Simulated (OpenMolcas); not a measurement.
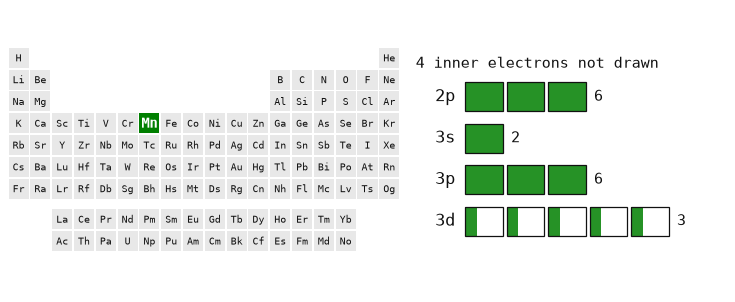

Fig. 1: Left, the place of manganese in the periodic table; right, the outer shells of the leading configuration of the lowest level: a box for each of the 2l + 1 orbitals, shaded by the share of the shell that is filled, with the electron count at the right.

## Run report: Mn⁴⁺, multiconfigurational calculation

- system: Mn⁴⁺, among 6 point charges of −1 e at 1.84 Å, octahedron (Oh), whose field is part of the energies.
- method: state-averaged CASSCF, active space 3 electrons in the shell 3d, basis ANO-RCC-VDZP, DKH2 scalar Hamiltonian, spin-orbit coupling by RASSI with atomic mean-field integrals (OpenMolcas)

## Input file
```
&GATEWAY
Coord
1

Mn 0.0 0.0 0.0
Basis=ANO-RCC-VDZP
Group=XYZ
NoMove
AngMom=0.0 0.0 0.0
AMFI
XField
3 Angstrom 0
1.840000 0.000000 0.000000 -1.000000
0.000000 1.840000 0.000000 -1.000000
0.000000 0.000000 1.840000 -1.000000
&SEWARD
&RASSCF
FileOrb=start.orb
Symmetry=1
Spin=4
nActEl=3 0 0
Inactive=3 6
Ras2=5 0
CIRoot=10 10 1
SDav=10
CIMx=300
Iter=120 100
PrWF=0.3
OrbListing=Nothing
MaxOrb=0
>>> COPY $Project.JobIph JOB001
&RASSCF
FileOrb=start.orb
Symmetry=1
Spin=2
nActEl=3 0 0
Inactive=3 6
Ras2=5 0
CIRoot=40 40 1
SDav=40
CIMx=300
Iter=120 100
PrWF=0.3
OrbListing=Nothing
MaxOrb=0
>>> COPY $Project.JobIph JOB002
&RASSI
NrOfJobIphs=2 10 40
1 2 3 4 5 6 7 8 9 10
1 2 3 4 5 6 7 8 9 10 11 12 13 14 15 16 17 18 19 20 21 22 23 24 25 26 27
28 29 30 31 32 33 34 35 36 37 38 39 40
IphNames
JOB001
JOB002
EJob
SpinOrbit
DIPRint=1.0
SOCoupling=1000.0
Subsets=2
Property=9
'ANGMOM' 1 'ANGMOM' 2 'ANGMOM' 3 'MLTPL  1' 1 'MLTPL  1' 2 'MLTPL  1' 3
'AMFI' 1 'AMFI' 2 'AMFI' 3
SOProperty=3
'ANGMOM' 1 'ANGMOM' 2 'ANGMOM' 3
```

The file start.orb holds starting orbitals from an earlier step. A driver script formed the levels outside the program, from RASSI's spin-orbit matrix and the active-space energies, averaged over the components of each term or state.

Hardware: 1 thread of Arm Neoverse V2, 24 GiB of memory available, shared host.

Command:
```bash
OMP_NUM_THREADS=1 MOLCAS_MEM=1689 MOLCAS_PROJECT=a pymolcas a.inp > a.log  # once for each step of the input, in one work folder
```

## Log (extracts)
```
--- SEWARD ---
Basis set label: MN.ANO-RCC...5S4P2D1F.

      Electronic valence basis set:
      ------------------
      Associated Effective Charge  25.000000 au
      Associated Actual Charge     25.000000 au
      Nuclear Model: Point charge

      Shell  nPrim  nBasis  Cartesian Spherical Contaminant
         s      21       5        X
         p      15       4        X
         d      10       2                 X
         f       6       1                 X
                  Relativistic Douglas-Kroll-Hess integrals:
                    - DKH order of Hamiltonian: 2
                    - DKH order of Properties : 0
                  Atomic mean-field integrals
--- RASSCF ---
Wave function specifications:
      -----------------------------

      Number of closed shell electrons          18
      Number of electrons in active shells       3
      Max number of holes in RAS1 space          0
      Max nr of electrons in RAS3 space          0
      Number of inactive orbitals                9
      Number of active orbitals                  5
      Number of secondary orbitals              20
      Spin quantum number                      1.5
      State symmetry                             1
Orbital specifications:
      -----------------------

      Symmetry species                           1   2
                                                ag  au
      Frozen orbitals                            0   0
      Inactive orbitals                          3   6
      Active orbitals                            5   0
      RAS1 orbitals                              0   0
      RAS2 orbitals                              5   0
      RAS3 orbitals                              0   0
      Secondary orbitals                         7  13
      Deleted orbitals                           0   0
      Number of basis functions                 15  19
      Number of CSFs                            10
      Number of root(s) required                10
      Iter CI   SX   CI       RASSCF       Energy    max ROT     max BLB   max BLB  Level Ln srch  Step   QN
          iter iter root      energy       change     param      element    value   shift minimum  type update
 Nr of preliminary CI iterations:   1
      Total energies have been shifted. Add                -1000.00 au
        1   1    5    0  -160.02051123    0.00E+00  -2.37E-01*   5  11 2 -5.90E-01*  0.00   0.00    SX    NO
        2   1    4    0  -160.41293258   -3.92E-01* -3.88E-02    6  12 2  2.08E-01*  0.00   0.00    SX    NO
        3   1    4    0  -160.42600228   -1.31E-02* -2.58E-02    6  12 2 -4.23E-02*  0.00   0.00    SX    NO
        4   1    4    0  -160.42783594   -1.83E-03* -1.09E-02    6  12 2  2.26E-02*  0.00   0.00    SX    NO
        5   1    4    0  -160.42818109   -3.45E-04* -3.42E-03    6  12 2 -9.74E-03*  0.00   0.69    QN   YES
        6   1    3    0  -160.42827192   -9.08E-05*  8.16E-05    4  10 2 -1.32E-04*  0.00   1.02    QN   YES
        7   1    2    0  -160.42827195   -3.78E-08* -6.70E-07    5  11 2  3.81E-06   0.00   1.00    QN   YES
        8   1    2    0  -160.42827195   -1.00E-11  -5.04E-08    3   9 1 -2.40E-07   0.00   1.06    QN   YES
      Convergence after  8 iterations
        9   1    2    0  -160.42827195    0.00E+00  -5.04E-08    3   9 1 -9.03E-09   0.00   1.06    QN   YES
      Natural orbitals and occupation numbers for root  1
      sym 1:   1.000000   1.000000   1.000000   0.000000   0.000000
      Natural orbitals and occupation numbers for root  2
      sym 1:   0.955878   0.044122   0.955878   0.044122   1.000000
      Natural orbitals and occupation numbers for root  3
      sym 1:   0.055095   1.000000   0.944905   0.055095   0.944905
::    RASSCF root number  1 Total energy:  -1160.46615665
::    RASSCF root number  2 Total energy:  -1160.45739898
::    RASSCF root number  3 Total energy:  -1160.45739898
::    RASSCF root number  4 Total energy:  -1160.45739898
::    RASSCF root number  5 Total energy:  -1160.45050387
::    RASSCF root number  6 Total energy:  -1160.45050387
::    RASSCF root number  7 Total energy:  -1160.45050387
::    RASSCF root number  8 Total energy:  -1160.36428478
::    RASSCF root number  9 Total energy:  -1160.36428478
::    RASSCF root number 10 Total energy:  -1160.36428478
--- RASSCF ---
Wave function specifications:
      -----------------------------

      Number of closed shell electrons          18
      Number of electrons in active shells       3
      Max number of holes in RAS1 space          0
      Max nr of electrons in RAS3 space          0
      Number of inactive orbitals                9
      Number of active orbitals                  5
      Number of secondary orbitals              20
      Spin quantum number                      0.5
      State symmetry                             1
Orbital specifications:
      -----------------------

      Symmetry species                           1   2
                                                ag  au
      Frozen orbitals                            0   0
      Inactive orbitals                          3   6
      Active orbitals                            5   0
      RAS1 orbitals                              0   0
      RAS2 orbitals                              5   0
      RAS3 orbitals                              0   0
      Secondary orbitals                         7  13
      Deleted orbitals                           0   0
      Number of basis functions                 15  19
      Number of CSFs                            40
      Number of root(s) required                40
      Iter CI   SX   CI       RASSCF       Energy    max ROT     max BLB   max BLB  Level Ln srch  Step   QN
          iter iter root      energy       change     param      element    value   shift minimum  type update
 Nr of preliminary CI iterations:   1
      Total energies have been shifted. Add                -1000.00 au
        1   1    3    0  -160.29491572    0.00E+00  -1.39E-02    5  12 1 -1.12E-02*  0.00   0.00    SX    NO
        2   1    4    0  -160.29556816   -6.52E-04* -4.16E-03    6  10 2 -1.15E-02*  0.00   0.00    SX    NO
        3   1    4    0  -160.29564206   -7.39E-05*  1.96E-03    6  10 2  4.36E-03*  0.00   0.00    SX    NO
        4   1    4    0  -160.29565602   -1.40E-05*  8.57E-04    6  10 2 -1.97E-03*  0.00   0.00    SX    NO
        5   1    3    0  -160.29565874   -2.72E-06*  2.62E-04    6  10 2  8.66E-04*  0.00   0.69    QN   YES
        6   1    2    0  -160.29565939   -6.56E-07* -2.02E-07    6  10 2  9.57E-07   0.00   1.00    QN   YES
        7   1    1    0  -160.29565939    4.55E-13   3.82E-11    6   7 2  1.97E-08   0.00   0.18    QN   YES
      Convergence after  7 iterations
        8   1    1    0  -160.29565939   -4.55E-13   3.82E-11    6   7 2  1.98E-08   0.00   0.18    QN   YES
      Natural orbitals and occupation numbers for root  1
      sym 1:   0.230254   0.872658   0.759345   0.869137   0.268606
      Natural orbitals and occupation numbers for root  2
      sym 1:   0.268606   0.908082   0.794769   0.798289   0.230254
      Natural orbitals and occupation numbers for root  3
      sym 1:   0.281812   0.763487   0.735273   0.786727   0.432700
::    RASSCF root number  1 Total energy:  -1160.36647048
::    RASSCF root number  2 Total energy:  -1160.36647048
::    RASSCF root number  3 Total energy:  -1160.36549412
::    RASSCF root number  4 Total energy:  -1160.36549412
::    RASSCF root number  5 Total energy:  -1160.36549412
::    RASSCF root number  6 Total energy:  -1160.36478797
::    RASSCF root number  7 Total energy:  -1160.36124668
::    RASSCF root number  8 Total energy:  -1160.36124668
::    RASSCF root number  9 Total energy:  -1160.36124668
::    RASSCF root number 10 Total energy:  -1160.33780206
::    RASSCF root number 11 Total energy:  -1160.33780206
::    RASSCF root number 12 Total energy:  -1160.33780206
::    RASSCF root number 13 Total energy:  -1160.33553152
::    RASSCF root number 14 Total energy:  -1160.33553152
::    RASSCF root number 15 Total energy:  -1160.33553152
::    RASSCF root number 16 Total energy:  -1160.33125030
::    RASSCF root number 17 Total energy:  -1160.33125030
::    RASSCF root number 18 Total energy:  -1160.32987625
::    RASSCF root number 19 Total energy:  -1160.32987625
::    RASSCF root number 20 Total energy:  -1160.32987625
::    RASSCF root number 21 Total energy:  -1160.32856129
::    RASSCF root number 22 Total energy:  -1160.32856129
::    RASSCF root number 23 Total energy:  -1160.32856129
::    RASSCF root number 24 Total energy:  -1160.32014701
::    RASSCF root number 25 Total energy:  -1160.32014701
::    RASSCF root number 26 Total energy:  -1160.32014701
::    RASSCF root number 27 Total energy:  -1160.31700965
::    RASSCF root number 28 Total energy:  -1160.31700965
::    RASSCF root number 29 Total energy:  -1160.24428953
::    RASSCF root number 30 Total energy:  -1160.24286733
--- RASSI ---
SPIN-FREE ENERGIES:
  (Shifted by EMIN (a.u.) =      -1160.4661566471)

 SF State       Relative EMIN(au)   Rel lowest level(eV)    D:o, cm**(-1)      L_eff

     1             0.0000000000        0.0000000000              0.0000         3.0
     2             0.0087576671        0.2383082620           1922.0858         3.0
     3             0.0087576671        0.2383082620           1922.0858         3.0
     4             0.0087576671        0.2383082620           1922.0858         3.0
     5             0.0156527787        0.4259338057           3435.3878         3.0
     6             0.0156527787        0.4259338057           3435.3878         3.0
     7             0.0156527787        0.4259338057           3435.3878         3.0
    11             0.0996861625        2.7125986725          21878.5838         4.0
    12             0.0996861625        2.7125986725          21878.5838         4.0
    13             0.1006625267        2.7391668955          22092.8709         4.0
    14             0.1006625267        2.7391668955          22092.8709         4.0
    15             0.1006625267        2.7391668955          22092.8709         4.0
    16             0.1013686737        2.7583821329          22247.8523         4.0
     8             0.1018718673        2.7720747297          22358.2905         1.0
     9             0.1018718673        2.7720747297          22358.2905         1.0
    10             0.1018718673        2.7720747297          22358.2905         1.0
    17             0.1049099622        2.8547455017          23025.0753         4.0
    18             0.1049099622        2.8547455017          23025.0753         4.0
    19             0.1049099622        2.8547455017          23025.0753         4.0
    20             0.1283545893        3.4927063071          28170.5762         3.8
    21             0.1283545893        3.4927063071          28170.5762         3.8
    22             0.1283545893        3.4927063071          28170.5762         3.8
    23             0.1306251288        3.5544908337          28668.9020         4.7
    24             0.1306251288        3.5544908337          28668.9020         4.7
    25             0.1306251288        3.5544908337          28668.9020         4.7
    26             0.1349063430        3.6709886051          29608.5199         4.6
    27             0.1349063430        3.6709886051          29608.5199         4.6
    28             0.1362803989        3.7083785724          29910.0903         4.4
    29             0.1362803989        3.7083785724          29910.0903         4.4
    30             0.1362803989        3.7083785724          29910.0903         4.4
    31             0.1375953577        3.7441604245          30198.6904         3.9
    32             0.1375953577        3.7441604245          30198.6904         3.9
    33             0.1375953577        3.7441604245          30198.6904         3.9
    34             0.1460096340        3.9731245458          32045.4106         2.5
    35             0.1460096340        3.9731245458          32045.4106         2.5
    36             0.1460096340        3.9731245458          32045.4106         2.5
    37             0.1491469930        4.0584964352          32733.9813         2.7
    38             0.1491469930        4.0584964352          32733.9813         2.7
    39             0.2218671178        6.0373118373          48694.2039         3.0
    40             0.2232893175        6.0760118622          49006.3406         3.0
Eigenvalues of complex Hamiltonian:
   -----------------------------------
  (Shifted by EMIN (a.u.) =      -1160.4661566471)

 SO State       Relative EMIN(au)   Rel lowest level(eV)    D:o, cm**(-1)     J-value

     1            -0.0007938318        0.0000000000              0.0000         2.3
     2            -0.0007938318        0.0000000000              0.0000         2.3
     3            -0.0007938318        0.0000000000              0.0000         2.3
     4            -0.0007938318        0.0000000000              0.0000         2.3
     5             0.0077174031        0.2316024990           1868.0001         2.4
     6             0.0077174031        0.2316024990           1868.0001         2.4
     7             0.0079238579        0.2372204209           1913.3117         2.1
     8             0.0079238579        0.2372204209           1913.3117         2.1
     9             0.0079238579        0.2372204209           1913.3117         2.3
    10             0.0079238579        0.2372204209           1913.3117         2.3
    11             0.0087231334        0.2589698151           2088.7324         2.6
    12             0.0087231334        0.2589698151           2088.7324         3.0
    13             0.0087231334        0.2589698151           2088.7324         2.6
    14             0.0087231334        0.2589698151           2088.7324         3.0
    15             0.0090718244        0.2684581804           2165.2612         2.9
    16             0.0090718244        0.2684581804           2165.2612         2.9
    17             0.0143281010        0.4114887540           3318.8806         2.4
    18             0.0143281010        0.4114887540           3318.8806         2.4
    19             0.0151784218        0.4346271603           3505.5045         3.1
    20             0.0151784218        0.4346271603           3505.5045         3.1
    21             0.0151784218        0.4346271603           3505.5045         2.8
    22             0.0151784218        0.4346271603           3505.5045         2.8
    23             0.0170457709        0.4854403185           3915.3402         2.7
    24             0.0170457709        0.4854403185           3915.3402         2.7
    25             0.0170457709        0.4854403185           3915.3402         3.8
    26             0.0170457709        0.4854403185           3915.3402         3.8
    27             0.0181148439        0.5145312774           4149.9746         3.5
    28             0.0181148439        0.5145312774           4149.9746         3.5
    29             0.0986568540        2.7061910236          21826.9026         2.7
    30             0.0986568540        2.7061910236          21826.9026         2.7
    31             0.0986568540        2.7061910236          21826.9026         3.1
    32             0.0986568540        2.7061910236          21826.9026         3.1
    33             0.0994251345        2.7270970002          21995.5207         2.6
    34             0.0994251345        2.7270970002          21995.5207         2.6
    35             0.1001376940        2.7464867317          22151.9094         0.9
    36             0.1001376940        2.7464867317          22151.9094         0.9
    37             0.1005890664        2.7587692005          22250.9742         1.8
    38             0.1005890664        2.7587692005          22250.9742         1.8
    39             0.1005890664        2.7587692005          22250.9742         1.8
    40             0.1005890664        2.7587692005          22250.9742         1.8
    41             0.1014262592        2.7815503772          22434.7168         3.3
Weights of the five most important spin-orbit-free states for each spin-orbit state.

 SO State  Total energy (au)           Spin-free states, spin, and weights
 -------------------------------------------------------------------------------------------------------
    1        -0.000794       1 1.5  0.9229    4 1.5  0.0409    3 1.5  0.0218    2 1.5  0.0124    5 1.5  0.0005
    2        -0.000794       1 1.5  0.9229    2 1.5  0.0322    3 1.5  0.0290    4 1.5  0.0139    6 1.5  0.0005
    3        -0.000794       1 1.5  0.9229    2 1.5  0.0403    3 1.5  0.0234    4 1.5  0.0113    6 1.5  0.0005
    4        -0.000794       1 1.5  0.9229    4 1.5  0.0340    3 1.5  0.0260    2 1.5  0.0152    5 1.5  0.0005
    5         0.007717       4 1.5  0.3236    3 1.5  0.3236    2 1.5  0.3236    7 1.5  0.0096    6 1.5  0.0096
    6         0.007717       4 1.5  0.3236    3 1.5  0.3236    2 1.5  0.3236    5 1.5  0.0096    7 1.5  0.0096
    7         0.007924       4 1.5  0.5059    3 1.5  0.1614    2 1.5  0.1511    7 1.5  0.0774    6 1.5  0.0753
    8         0.007924       4 1.5  0.5062    3 1.5  0.1626    2 1.5  0.1496    7 1.5  0.0768    6 1.5  0.0758
    9         0.007924       2 1.5  0.3943    3 1.5  0.3845    5 1.5  0.1004    4 1.5  0.0396    6 1.5  0.0291
   10         0.007924       2 1.5  0.3962    3 1.5  0.3828    5 1.5  0.1005    4 1.5  0.0395    6 1.5  0.0285
   11         0.008723       4 1.5  0.5450    3 1.5  0.1856    2 1.5  0.1733    1 1.5  0.0503    6 1.5  0.0222
   12         0.008723       2 1.5  0.4293    3 1.5  0.4169    4 1.5  0.0576    1 1.5  0.0503    5 1.5  0.0290
```

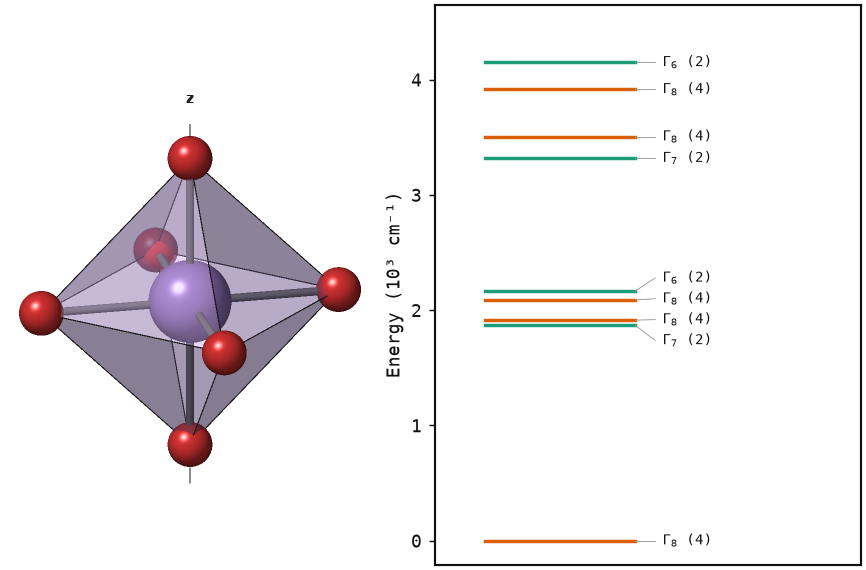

Fig. 2: Mn⁴⁺ (3d³) among 6 point charges of −1 e at 1.84 Å, arranged as: octahedron (Oh), with its levels. Labels give the representation in O, Td, D4 or D3 as the site allows (double group for half-integer spin) where it could be assigned and, in brackets, the degeneracy; spin-free states, where drawn, share the zero of the spin-orbit levels. The ground level is Γ₈, 4-fold degenerate, 100 % from states of spin multiplicity 4. The next level lies at 1,870 cm⁻¹ (Γ₇).

## Results in brief

```tsv
quantity	value
outcome	converged
energy of the lowest spin-free term	−1160.46616 hartree
energy of the lowest spin-orbit level	−1160.46695 hartree
largest spread among components of a term	0.0 cm⁻¹
wall time	8.5 s
peak memory	0.35 GiB
```

## Notes

Without dynamic correlation the splittings between terms come out too large, often by 20 to 50 %. To bear in mind: point charges lack covalency, field too small at true ligand charges.
